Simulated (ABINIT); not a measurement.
# Beyond one shot: CsBr (Pm-3m)

Wanted: G0W0 and self-consistent gaps of CsBr (Pm-3m), with the cost of the cycles.

Method: PBE and many-body steps on it, plane waves, in ABINIT 10.8.3.

The database entry behind the starting cell differs from later determinations by our own check (0.1 to 0.3 % short, probably kX units), so it need not match the best structure at ambient conditions.

### 1. Set-up

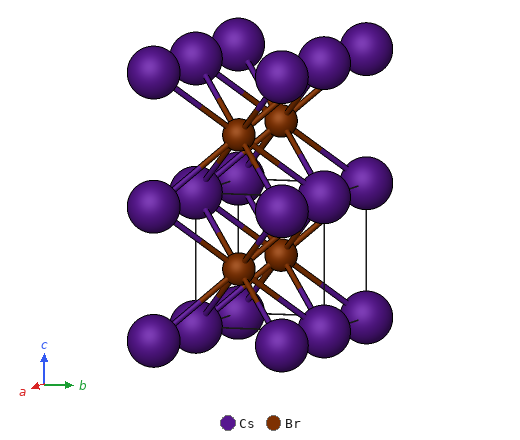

The starting structure, seen slightly off an axis (caesium purple, bromine brown). 2×1×2 cells are drawn. Some periodic images of atoms are drawn too.

As a file:

```cif
data_structure
_symmetry_space_group_name_H-M 'P 1'
_symmetry_Int_Tables_number 1
_cell_length_a 4.2860
_cell_length_b 4.2860
_cell_length_c 4.2860
_cell_angle_alpha 90.000
_cell_angle_beta 90.000
_cell_angle_gamma 90.000
_cell_volume 78.73
loop_
_atom_site_label
_atom_site_type_symbol
_atom_site_fract_x
_atom_site_fract_y
_atom_site_fract_z
_atom_site_occupancy
Cs1 Cs 0.00000 0.00000 0.00000 1
Br2 Br 0.50000 0.50000 0.50000 1
```

The cell and positions come from the Crystallography Open Database and are kept as given unless a step says otherwise. Spin-orbit coupling is left out unless a step names it.

### 2. Empty states on the mesh, 2×2×2 mesh, 44 bands

This step: ABINIT 10.8.3; DFT, PBE, plane waves, norm-conserving pseudopotentials.

The sums over transitions need many empty states on a uniform mesh; this step solves for them.

Contents of run.abi:

```
acell 3*1.0 Angstrom
rprim 
  4.286000000000 0.000000000000 0.000000000000
  0.000000000000 4.286000000000 0.000000000000
  0.000000000000 0.000000000000 4.286000000000
ntypat 2
znucl 55 35
natom 2
typat 1 2
xred 
  0.000000000000 0.000000000000 0.000000000000
  0.500000000000 0.500000000000 0.500000000000
pp_dirpath "pseudos"
pseudos "Cs.upf, Br.upf"
ecut 19
ngkpt 2 2 2
nshiftk 1
shiftk 0 0 0
kptopt 1
chksymbreak 0
iscf -2
irdden 1
istwfk *1
nband 44
nbdbuf 4
tolwfr 1e-09
nstep 60
prtvol 0
indata_prefix "in"
outdata_prefix "out"
tmpdata_prefix "tmp"
```

Launch:

```
OMP_NUM_THREADS=1 mpirun -n 4 abinit run.abi > log
```

Numbers of over 12 decimals in the logs are rounded to 6 here.

Log:

```text
.Version 10.8.3 of ABINIT. v10.8.2 released Aug 2026.

 Symmetries : space group Pm -3 m (#221); Bravais cP (primitive cubic)
[... echo of the input left out ...]
== DATASET  1 ==================================================================
-   mpi_nproc: 4, omp_nthreads: 1 (-1 if OMP is not activated)

--- !DatasetInfo
iteration_state: {dtset: 1, }
dimensions: {natom: 2, nkpt: 4, mband: 44, nsppol: 1, nspinor: 1, nspden: 1, mpw: 2176, }
cutoff_energies: {ecut:  19.0, pawecutdg:  -1.0, }
[...]
0.64044    0.66161    0.76590    0.78766    0.78766    0.78766    0.89083    0.89083
   0.89083    0.92852    0.92852    1.04271    1.05320    1.05320    1.06505    1.06505
   1.06505    1.12026    1.19653    1.19654
 prteigrs : prtvol=0 or 1, do not print more k-points.

== END DATASET(S) ==============================================================
================================================================================

 -outvars: echo values of variables after computation  --------
            nband          44
             nkpt           4
          spgroup         221
 [... the other variables as echoed above ...]

 Calculation completed.
```

The job ended after 4.3 s (4 MPI ranks of Arm Neoverse V1, shared host; peak memory 0.24 GiB).

This step gave:

```yaml
gap: 4.527 eV
k_of_the_valence_top: 0, 0, 0
k_of_the_conduction_bottom: 0, 0, 0
least_direct_gap: 4.527 eV
k_points_computed: 4
lowest_point_of_the_top_converged_band_above_the_valence_top: 25.78 eV
```

On this mesh the gap is 4.527 eV.

The density comes from a self-consistent run that is not shown.

### 3. Screening, 2×2×2 mesh, 40 bands, screening to 87.1 eV

The RPA dielectric matrix is built and inverted for each q.

This step: RPA screening on PBE, plane waves, norm-conserving pseudopotentials.

run.abi: that of step 2 with these lines changed.

```diff
@@ -20,10 +20,11 @@
 chksymbreak 0
-iscf -2
-irdden 1
 istwfk *1
-nband 44
-nbdbuf 4
-tolwfr 1e-09
-nstep 60
-prtvol 0
+occopt 1
+irdwfk 1
+optdriver 3
+nband 40
+ecuteps 3.2
+inclvkb 2
+awtr 1
+symchi 1
 indata_prefix "in"
```

Log:

```text
.Version 10.8.3 of ABINIT. v10.8.2 released Aug 2026.

 Symmetries : space group Pm -3 m (#221); Bravais cP (primitive cubic)
[... echo of the input left out ...]
== DATASET  1 ==================================================================
-   mpi_nproc: 4, omp_nthreads: 1 (-1 if OMP is not activated)

--- !DatasetInfo
iteration_state: {dtset: 1, }
dimensions: {natom: 2, nkpt: 4, mband: 40, nsppol: 1, nspinor: 1, nspden: 1, mpw: 2176, }
cutoff_energies: {ecut:  19.0, pawecutdg:  -1.0, }
electrons: {nelect:   1.60000000E+01, charge:   0.00000000E+00, occopt:   1.00000000E+00, tsmear:   1.00000000E-02, }

 SCREENING: Calculation of the susceptibility and dielectric matrices

 Based on a program developped by R.W. Godby, V. Olevano, G. Onida, and L. Reining.
 Incorporated in ABINIT by V. Olevano, G.-M. Rignanese, and M. Torrent.
.Using double precision arithmetic ; gwpc =  8

[... cell and pseudopotentials left out ...]
--------------------------------------------------------------------------------

 ==== K-mesh for the wavefunctions ====
 Number of points in the irreducible wedge :     4
[... list of points left out ...]
 Together with 48 symmetry operations and time-reversal symmetry
 yields     8 points in the full Brillouin Zone.

 ==== Q-mesh for the screening function ====
 Number of points in the irreducible wedge :     4
[... list of points left out ...]
 Together with 48 symmetry operations and time-reversal symmetry
 yields     8 points in the full Brillouin Zone.

 setmesh: FFT mesh size selected  =    24x   24x   24
          total number of points  =        13824

 vcoul_init : cutoff-mode = AUXILIARY_FUNCTION
 q-points for optical limit:   1
     1)      0.000010    0.000020    0.000030

- screening: taking advantage of time-reversal symmetry
- Maximum band index for partially occupied states nbvw = 8
- Remaining bands to be divided among processors   nbcw = 32
- Number of bands treated by each node ~8

 Number of electrons calculated from density =   16.0000; Expected =   16.0000
 average of density, n =  0.030114
 r_s =    1.9940
 omega_plasma =   16.7394 [eV]

 calculating chi0 at frequencies [eV] :
  1    0.000000E+00    0.000000E+00
  2    0.000000E+00    1.673937E+01

--------------------------------------------------------------------------------
  q-point number  1        q = ( 0.000000, 0.000000, 0.000000) [r.l.u.]
--------------------------------------------------------------------------------
[... chi0 elements left out ...]
 For q-point:  0.000010 0.000020 0.000030
  dielectric constant =   3.4649
  dielectric constant without local fields =   4.0590

  Average fulfillment of the sum rule on Im[epsilon] for q-point    1 :     56.02  [%]
[... wings left out ...]
  q-point number  2        q = ( 0.500000, 0.000000, 0.000000) [r.l.u.]
--------------------------------------------------------------------------------
[... chi0 elements left out ...]
  Average fulfillment of the sum rule on Im[epsilon] for q-point    2 :     73.80  [%]

 [... 2 further q-points ...]
```

The job ended after 3.1 s (4 MPI ranks; peak memory 0.25 GiB; 12 s of CPU time).

This step gave:

* ε∞ with local fields, on this mesh, along the program's q direction: 3.465
* the same without local fields: 4.059
* plasma frequency: 16.74 eV
* plane waves in the screening matrix: 147

Local fields lower ε∞ by 15 %. On a Γ-centred mesh this coarse the value itself is usually too large, while a short band sum pulls it down.

### 4. G0W0

The self-energy is evaluated for the states that the input lists, and the levels follow from it, in one-shot runs by the linearised quasiparticle equation.

This step: G0W0 on PBE, plane waves, norm-conserving pseudopotentials.

run.abi: that of step 3 with these lines changed.

```diff
@@ -23,8 +23,15 @@
 irdwfk 1
-optdriver 3
+optdriver 4
 nband 40
+gwcalctyp 0
+ecutsigx 19
+symsigma 1
+nkptgw 1
+kptgw 
+  0.0000000000 0.0000000000 0.0000000000
+bdgw 
+  6 11
 ecuteps 3.2
-inclvkb 2
-awtr 1
-symchi 1
+irdscr 1
+ppmodel 1
 indata_prefix "in"
```

Log:

```text
.Version 10.8.3 of ABINIT. v10.8.2 released Aug 2026.

 Symmetries : space group Pm -3 m (#221); Bravais cP (primitive cubic)
[... echo of the input left out ...]
== DATASET  1 ==================================================================
-   mpi_nproc: 4, omp_nthreads: 1 (-1 if OMP is not activated)

--- !DatasetInfo
iteration_state: {dtset: 1, }
dimensions: {natom: 2, nkpt: 4, mband: 40, nsppol: 1, nspinor: 1, nspden: 1, mpw: 2176, }
cutoff_energies: {ecut:  19.0, pawecutdg:  -1.0, }
electrons: {nelect:   1.60000000E+01, charge:   0.00000000E+00, occopt:   1.00000000E+00, tsmear:   1.00000000E-02, }

 SIGMA: Calculation of the GW corrections

 Based on a program developped by R.W. Godby, V. Olevano, G. Onida, and L. Reining.
 Incorporated in ABINIT by V. Olevano, G.-M. Rignanese, and M. Torrent.
.Using double precision arithmetic ; gwpc =  8

[... cell and pseudopotentials left out ...]
--------------------------------------------------------------------------------

 ==== K-mesh for the wavefunctions ====
 Number of points in the irreducible wedge :     4
[... list of points left out ...]
 Together with 48 symmetry operations and time-reversal symmetry
 yields     8 points in the full Brillouin Zone.

 ==== Q-mesh for screening function ====
 Number of points in the irreducible wedge :     4
[... list of points left out ...]
 Together with 48 symmetry operations and time-reversal symmetry
 yields     8 points in the full Brillouin Zone.

 vcoul_init : cutoff-mode = AUXILIARY_FUNCTION
 q-points for optical limit:   1
     1)      0.000010    0.000020    0.000030
 setmesh: FFT mesh size selected  =    32x   32x   32
          total number of points  =        32768

 Number of electrons calculated from density =   16.0000; Expected =   16.0000
 average of density, n =  0.030114
 r_s =    1.9940
 omega_plasma =   16.7394 [eV]

 === KS Band Gaps ===
  >>>> For spin  1
   Minimum direct gap =   4.5267 [eV], located at k-point      :   0.0000  0.0000  0.0000
   Fundamental gap    =   4.5267 [eV], Top of valence bands at :   0.0000  0.0000  0.0000
                                       Bottom of conduction at :   0.0000  0.0000  0.0000
 SIGMA fundamental parameters:
 PLASMON POLE MODEL  1
 number of plane-waves for SigmaX                 2103
 number of plane-waves for SigmaC and W            147
 number of plane-waves for wavefunctions          2103
 number of bands                                    40
 number of independent spin polarizations            1
 number of spinorial components                      1
 number of k-points in IBZ                           4
 number of q-points in IBZ                           4
 number of symmetry operations                      48
 number of k-points in BZ                            8
 number of q-points in BZ                            8
 number of frequencies for dSigma/dE                 9
 frequency step for dSigma/dE [eV]                0.25
 number of omega for Sigma on real axis              0
 max omega for Sigma on real axis  [eV]           0.00
 zcut for avoiding poles [eV]                     0.10

 EPSILON^-1 parameters (SCR file):
 dimension of the eps^-1 matrix on file            147
 dimension of the eps^-1 matrix used               147
 number of plane-waves for wavefunctions          2103
 number of bands                                    40
 number of q-points in IBZ                           4
 number of frequencies                               2
 number of real frequencies                          1
 number of imag frequencies                          1

 matrix elements of self-energy operator (all in [eV])

 Perturbative Calculation

--- !SelfEnergy_ee
iteration_state: {dtset: 1, }
kpoint     : [   0.000,    0.000,    0.000, ]
spin       : 1
KS_gap     :    4.527
QP_gap     :    6.214
Delta_QP_KS:    1.687
data: !SigmaeeData |
     Band     E0 <VxcDFT>   SigX SigC(E0)      Z dSigC/dE  Sig(E)    E-E0       E
        6   1.366 -12.789 -16.375   2.695   0.819  -0.220 -13.519  -0.730   0.636
        7   1.366 -12.789 -16.375   2.695   0.819  -0.220 -13.519  -0.730   0.636
        8   1.366 -12.789 -16.375   2.695   0.819  -0.220 -13.519  -0.730   0.636
        9   5.892  -7.224  -3.143  -2.960   0.854  -0.172  -6.267   0.957   6.850
       10   6.295  -7.280  -3.266  -2.839   0.847  -0.180  -6.284   0.996   7.291
       11   6.295  -7.280  -3.266  -2.839   0.847  -0.180  -6.284   0.996   7.291

== END DATASET(S) ==============================================================
================================================================================

 -outvars: echo values of variables after computation  --------
           etotal      0.0000000000E+00
            nband          40
             nkpt           4
          spgroup         221
 [... the other variables as echoed above ...]

 Calculation completed.
```

The job ended after 2.8 s (4 MPI ranks; peak memory 0.09 GiB; 11 s of CPU time).

This step gave:

* G0W0 gap on the points computed: 6.214 eV
* starting gap on the mesh: 4.527 eV
* k of the valence top: 0, 0, 0
* k of the conduction bottom: 0, 0, 0
* Z at the valence top: 0.819
* Z at the conduction bottom: 0.854
* least direct G0W0 gap on the computed points: 6.214 eV

The gap on the mesh goes from 4.53 eV to 6.21 eV, a correction of +1.69 eV.

### 5. QSGW, cycle 1

This step: QSGW on PBE, plane waves, norm-conserving pseudopotentials.

run.abi: that of step 4 with these lines changed.

```diff
@@ -25,10 +25,16 @@
 nband 40
-gwcalctyp 0
+gwcalctyp 28
 ecutsigx 19
-symsigma 1
-nkptgw 1
+symsigma 0
+nkptgw 4
 kptgw 
   0.0000000000 0.0000000000 0.0000000000
+  0.5000000000 0.0000000000 0.0000000000
+  0.5000000000 0.5000000000 0.0000000000
+  0.5000000000 0.5000000000 0.5000000000
 bdgw 
-  6 11
+  1 14
+  1 14
+  1 14
+  1 14
 ecuteps 3.2
```

Log:

```text
.Version 10.8.3 of ABINIT. v10.8.2 released Aug 2026.

 Symmetries : space group Pm -3 m (#221); Bravais cP (primitive cubic)
[... echo of the input left out ...]
== DATASET  1 ==================================================================
-   mpi_nproc: 4, omp_nthreads: 1 (-1 if OMP is not activated)

--- !DatasetInfo
iteration_state: {dtset: 1, }
dimensions: {natom: 2, nkpt: 4, mband: 40, nsppol: 1, nspinor: 1, nspden: 1, mpw: 2176, }
cutoff_energies: {ecut:  19.0, pawecutdg:  -1.0, }
electrons: {nelect:   1.60000000E+01, charge:   0.00000000E+00, occopt:   1.00000000E+00, tsmear:   1.00000000E-02, }

 SIGMA: Calculation of the GW corrections

 Based on a program developped by R.W. Godby, V. Olevano, G. Onida, and L. Reining.
 Incorporated in ABINIT by V. Olevano, G.-M. Rignanese, and M. Torrent.
.Using double precision arithmetic ; gwpc =  8

[... cell and pseudopotentials left out ...]
--------------------------------------------------------------------------------

 ==== K-mesh for the wavefunctions ====
 Number of points in the irreducible wedge :     4
[... list of points left out ...]
 Together with 48 symmetry operations and time-reversal symmetry
 yields     8 points in the full Brillouin Zone.

 ==== Q-mesh for screening function ====
 Number of points in the irreducible wedge :     4
[... list of points left out ...]
 Together with 48 symmetry operations and time-reversal symmetry
 yields     8 points in the full Brillouin Zone.

 vcoul_init : cutoff-mode = AUXILIARY_FUNCTION
 q-points for optical limit:   1
     1)      0.000010    0.000020    0.000030
 setmesh: FFT mesh size selected  =    32x   32x   32
          total number of points  =        32768

 Number of electrons calculated from density =   16.0000; Expected =   16.0000
[...]
kpoint     : [   0.500,    0.500,    0.000, ]
spin       : 1
KS_gap     :    5.285
QP_gap     :    7.386
Delta_QP_KS:    2.102
data: !SigmaeeData |
     Band     E_DFT   <VxcDFT>   E(N-1)  <Hhartree>   SigX  SigC[E(N-1)]    Z     dSigC/dE  Sig[E(N)]  DeltaE  E(N)_pert E(N)_diago
[...]
--- !SelfEnergy_ee
iteration_state: {dtset: 1, }
kpoint     : [   0.500,    0.500,    0.500, ]
spin       : 1
KS_gap     :    9.514
QP_gap     :   12.773
Delta_QP_KS:    3.259
data: !SigmaeeData |
     Band     E_DFT   <VxcDFT>   E(N-1)  <Hhartree>   SigX  SigC[E(N-1)]    Z     dSigC/dE  Sig[E(N)]  DeltaE  E(N)_pert E(N)_diago
[...]
13    10.531    -8.008    10.531    18.540    -3.530    -2.939     1.000     0.000    -6.469     1.539    12.071    12.077
       14    10.531    -8.008    10.531    18.540    -3.530    -2.941     1.000     0.000    -6.471     1.538    12.069    12.081

 New Fermi energy :        1.379987E-01 Ha ,    3.755135E+00 eV
 New Exchange energy :    -5.252553E+00 Ha ,   -1.429292E+02 eV

 === QP Band Gaps ===
  >>>> For spin  1
   Minimum direct gap =   6.5393 [eV], located at k-point      :   0.0000  0.0000  0.0000
   Fundamental gap    =   6.5393 [eV], Top of valence bands at :   0.0000  0.0000  0.0000
                                       Bottom of conduction at :   0.0000  0.0000  0.0000

 writing QP data on file : out_QPS

 Convergence of QP corrections
 >>>>> For spin  1 <<<<<
.  kptgw no:  1; Maximum DeltaE = (   2.037   0.000) for band index: 13
.  kptgw no:  2; Maximum DeltaE = (   1.934   0.013) for band index: 13
.  kptgw no:  3; Maximum DeltaE = (   1.628   0.000) for band index: 11
.  kptgw no:  4; Maximum DeltaE = (   2.057   0.000) for band index: 10

== END DATASET(S) ==============================================================
================================================================================

 -outvars: echo values of variables after computation  --------
           etotal      0.0000000000E+00
            nband          40
             nkpt           4
          spgroup         221
 [... the other variables as echoed above ...]

 Calculation completed.
```

The job ended after 5.4 s (4 MPI ranks; peak memory 0.41 GiB; 21 s of CPU time).

This step gave:

| Item | Value |
| --- | --- |
| quasiparticle gap on the mesh | 6.54 eV |
| gap of the density functional on the mesh | 4.527 eV |
| k of the valence top | 0, 0, 0 |
| k of the conduction bottom | 0, 0, 0 |
| Z at the valence top | 1 |
| Z at the conduction bottom | 1 |
| least direct quasiparticle gap on the computed points | 6.54 eV |

Against G0W0 in ABINIT (2×2×2 mesh, 40 bands, screening to 87.1 eV, Godby-Needs plasmon pole), the gap moves by +0.326 eV.

[end of part 1 of 2]

[Paths, hosts, dates, memory and timing lines, banners, echoed tables and standing remarks are left out of the program output.]

[Logs are printed without paths, hosts, clocks, repeated set-up lines and the standing remarks that a program may print on its own settings, such as how far it seeks lower states.]

[Runs of the session that timed out or met a known fault of the program may be left out.]

[Hosts, paths, dates, database ids (printed as entryN), source tags and the programs' standing remarks are cut or masked in the printed files.]

[G0W0 gaps are taken among the corrected bands and points alone; a level outside them can change the order at an edge.]

[Where the unnamed code stands beside ABINIT at settings called matched, ABINIT's density can come from a denser mesh and the files from another edition; pairs whose starting gaps differed by over 0.03 eV were left out, so agreement reads better than it is.]
